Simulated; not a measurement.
## Field-gradient calculation, with input and output: Zn15FeS16 (part 1 of 4)

- system: Zn15FeS16 (defect cell, 32 atoms in the cell)
- method: DFT, PBE, plane waves, PAW, Ueff = -5 eV on Fe d, spin-polarised

Some settings of this run were made unusual or wrong on purpose.

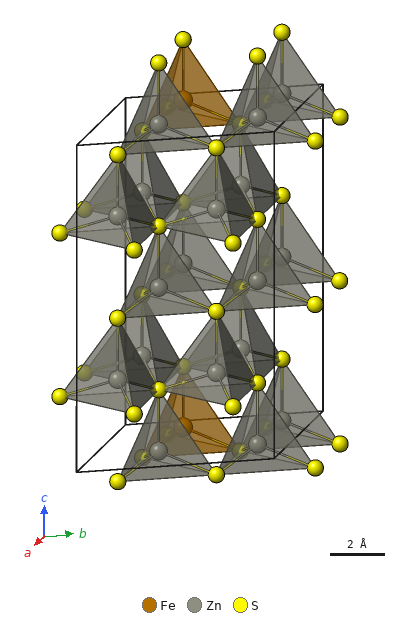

**Figure 1.** The structure (polyhedral view of the cell of the calculation, seen slightly off an axis; polyhedra are completed across the faces of the cell).

## Input
```yaml
crystal:
  lattice:
    - [7.622, 0.0, 0.0]
    - [-3.811, 6.6008456276, 0.0]
    - [0.0, 0.0, 12.468]
  atoms:
    - { symbol: Fe, position: [0.1666666667, 0.3333333333, 0.0031493924], spin: 4.0 }
    - { symbol: Zn, position: [0.1666666667, 0.3333333333, 0.5028221475] }
    - { symbol: Zn, position: [0.1673860789, 0.8336930394, 0.0023966058] }
    - { symbol: Zn, position: [0.1666120964, 0.8333060482, 0.502972288] }
    - { symbol: Zn, position: [0.6663069606, 0.3326139211, 0.0023966058] }
    - { symbol: Zn, position: [0.6666939518, 0.3333879036, 0.502972288] }
    - { symbol: Zn, position: [0.6663069606, 0.8336930394, 0.0023966058] }
    - { symbol: Zn, position: [0.6666939518, 0.8333060482, 0.502972288] }
    - { symbol: Zn, position: [0.3334030379, 0.1665969621, 0.2526975388] }
    - { symbol: Zn, position: [0.3333412355, 0.1666587645, 0.7530510104] }
    - { symbol: Zn, position: [0.3334030379, 0.6668060757, 0.2526975388] }
    - { symbol: Zn, position: [0.3333412355, 0.666682471, 0.7530510104] }
    - { symbol: Zn, position: [0.8331939243, 0.1665969621, 0.2526975388] }
    - { symbol: Zn, position: [0.833317529, 0.1666587645, 0.7530510104] }
    - { symbol: Zn, position: [0.8333333333, 0.6666666667, 0.2527758547] }
    - { symbol: Zn, position: [0.8333333333, 0.6666666667, 0.7532408756] }
    - { symbol: S, position: [0.1666666667, 0.3333333333, 0.1885719385] }
    - { symbol: S, position: [0.1666666667, 0.3333333333, 0.6900577984] }
    - { symbol: S, position: [0.1666102122, 0.8333051061, 0.1901088092] }
    - { symbol: S, position: [0.1666827876, 0.8333413938, 0.6905512141] }
    - { symbol: S, position: [0.6666948939, 0.3333897878, 0.1901088092] }
    - { symbol: S, position: [0.6666586062, 0.3333172124, 0.6905512141] }
    - { symbol: S, position: [0.6666948939, 0.8333051061, 0.1901088092] }
    - { symbol: S, position: [0.6666586062, 0.8333413938, 0.6905512141] }
    - { symbol: S, position: [0.3333068008, 0.1666931992, 0.4402090063] }
    - { symbol: S, position: [0.3316149212, 0.1683850788, 0.9407311727] }
    - { symbol: S, position: [0.3333068008, 0.6666136016, 0.4402090063] }
    - { symbol: S, position: [0.3316149212, 0.6632298424, 0.9407311727] }
    - { symbol: S, position: [0.8333863984, 0.1666931992, 0.4402090063] }
    - { symbol: S, position: [0.8367701576, 0.1683850788, 0.9407311727] }
    - { symbol: S, position: [0.8333333333, 0.6666666667, 0.4403294784] }
    - { symbol: S, position: [0.8333333333, 0.6666666667, 0.9405242179] }
magnetization:
  spin_polarized: true
kpoints:
  mp_grid: { grid: [3, 3, 2] }
scf:
  occupations: { method: fermi_dirac, width: 0.01 }
  max_iter: 50
hamiltonian:
  xc: pbe
  pseudopotentials: { kind: paw }
  hubbard: { sites: [{ species: Fe, l: d, u_eff: -5.0 }] }
output:
  forces: true
  stress: true
  populations: true
  efg:
    quadrupole_moments_barn: { Fe: 0.16, Zn: 0.122, S: -0.0694 }
    contact_densities: true
```

Hardware: 4 threads of Intel Xeon @ 2.90GHz (Ice Lake), 64 GiB of memory available, shared host.

Launched with:
```bash
dft run input.yaml --threads 4 --pin off --max-ram 10240MiB --backend cpu --events-out ev --progress --plain --runs-dir out
```

## Log
```
Fe: projections on atomic orbitals take those of the free atom [Ne] 3s2 3p6 3d6 4s2, of charge +0.00 (hamiltonian.pseudopotentials.projection_atoms); the dataset's partial waves leave at most 1.1e-6 of an orbital's norm unspanned inside its sphere
Zn: projections on atomic orbitals take those of the free atom [Ar] 3d10 4s2, of charge +0.00 (hamiltonian.pseudopotentials.projection_atoms); the dataset's partial waves leave at most 6.8e-7 of an orbital's norm unspanned inside its sphere
S: projections on atomic orbitals take those of the free atom [Ne] 3s2 3p4, of charge +0.00 (hamiltonian.pseudopotentials.projection_atoms); the dataset's partial waves leave at most 1.6e-7 of an orbital's norm unspanned inside its sphere
Engine: dft, x86_64-unknown-linux-gnu
Pseudopotentials: kind: paw
Pseudopotential: Fe, paw, valence charge 16, recommended cutoff 420 eV (normal), Fe.paw
Pseudopotential: Zn, paw, valence charge 12, recommended cutoff 420 eV (normal), Zn.paw
Pseudopotential: S, paw, valence charge 6, recommended cutoff 420 eV (normal), S.paw
Functional definition: PBE
  parameter kappa = 0.804
  parameter beta = 0.06672455060314922
  exchange = pbe_x(kappa = kappa, mu = beta*pi^2/3)
  correlation = pbe_c(beta = beta)
Crystal: 32 atoms, lattice volume = 627.286 Å³
Basis set: ecut = 420 eV, 12287 PW (Γ), exchange–correlation on 108×108×180 points (8 copies of the dense FFT grid, shifted against one another)
Bands: 180, of which v1, the nominal top of the filled ones, is band 146 counted from 1 (145 counted from 0)
Symmetry: 6 space group operations
Space group: P3m1 (ITA 156), of the structure as read, at distance tolerance 8.6e-5 Å
Magnetic group: BNS 156.49 (UNI 1279), of the structure as read, at distance tolerance 8.6e-5 Å
k-points: 6 of 18 (time reversal used)
Non-local potential: Fe, projectors of the file, l = 0: 3, l = 1: 2, l = 2: 3, l = 3: 1
Non-local potential: Zn, projectors of the file, l = 0: 2, l = 1: 2, l = 2: 3, l = 3: 1
Non-local potential: S, projectors of the file, l = 0: 2, l = 1: 2, l = 2: 2
PAW form: soft (Blöchl's): semilocal exchange-correlation on the pseudo side does not see the compensation charge
PAW one-centre angular grid: Fe, 590 points (default); XC on 64 Gauss nodes
PAW one-centre angular grid: Zn, 590 points (default); XC on 64 Gauss nodes
PAW one-centre angular grid: S, 110 points (default); XC on 64 Gauss nodes
Initial density: superposition of atomic densities (chi_scale 0.1, normalization cell, long waves kept (reshape's long-wave potential 0.33 eV rms))
Starting moments: Σ|m| = 4 μB on 1 of 32 sites
Initial wavefunctions: pseudopotential atomic-orbital guess
Functional: x = pbe(κ = 0.804, μ = 0.2195149727645171), c = pbe(β = 0.06672455060314922)
iter 1 solved again at ethr=2.62e-3 eV; its pass at ethr=3.10e-3 eV (dr2=7.65e0 eV) is discarded
```

The run behind this (32 atoms in its input) needed 1.8 min of wall time on 4 threads of Intel Xeon Platinum 8375C (Ice Lake). The machine was shared, and the program was a development build.
